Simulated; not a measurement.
# PdRhO2: the cost of one run

Method: DFT PBE, scalar-relativistic, plane waves, PAW.

4 further runs of the same task are left out: 2 that didn't finish, 2 set aside as unsound or not needed.

## 1. The structure to begin with

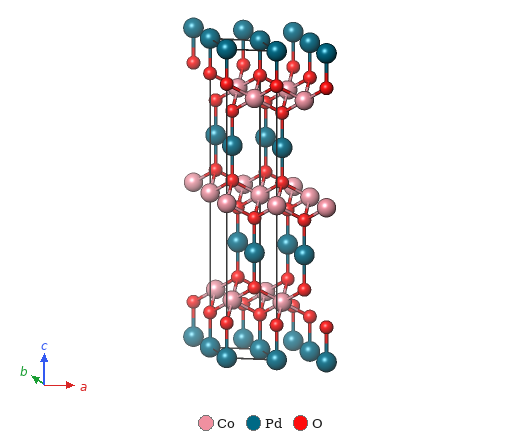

Start, viewed slightly off an axis; cobalt pink, palladium blue, oxygen red. 2×2×1 cells are drawn. Atoms on the faces are drawn again on the opposite ones. The cell drawn here is the conventional one.

As a file:

```xyz
4
Lattice="1.4311 0.8262 5.9456 -1.4311 0.8262 5.9456 0.0000 -1.6524 5.9456" Properties=species:S:1:pos:R:3 pbc="T T T"
Co    0.0000    0.0000    8.9184
Pd    0.0000    0.0000    0.0000
O     0.0000    0.0000    2.0127
O     0.0000    0.0000   15.8240
```

It is the result of an earlier relaxation at this level (volume 10.54 Å³/atom; gap on the mesh: none (metal)).

## 2. The substitution Co → Rh

PdRhO2 starts from the relaxed positions of CoPdO2, with all lengths scaled by 1.026, a guess from tabulated radii. Atoms that may carry a moment start with parallel spins.

## 3. A first look at the start (PdRhO2)

The input, input.yaml:

```yaml
crystal:
  lattice:
    - [1.4677961217, 0.847432486, 6.0982113722]
    - [-1.4677961217, 0.847432486, 6.0982113722]
    - [0.0, -1.6948649719, 6.0982113722]
  atoms:
    - { symbol: Rh, position: [0.5, 0.5, 0.5], spin: 1.0 }
    - { symbol: Pd, position: [0.0, 0.0, 0.0] }
    - { symbol: O, position: [0.1128397895, 0.1128397895, 0.1128397895] }
    - { symbol: O, position: [0.8871602105, 0.8871602105, 0.8871602105] }
basis:
  ecutwfc: 420
kpoints:
  mp_grid: { grid: [6, 6, 6] }
hamiltonian:
  xc: pbe
scf:
  occupations: { method: gaussian, width: 0.1 }
  lower_state_search: "off"
output:
  forces: true
  stress: true
  eigenvalues: true
  populations: true
magnetization:
  spin_polarized: true
```

Launch:

```console
dft run input.yaml --threads 1 --pin off --max-ram 2560MiB --backend cpu --events-out ev --progress --plain --runs-dir out
```

**Question.** How long does this run take on 1 thread of Arm Neoverse V1, shared host, and how much memory does it need?

About 9.5 s, with a peak of 0.35 GiB.
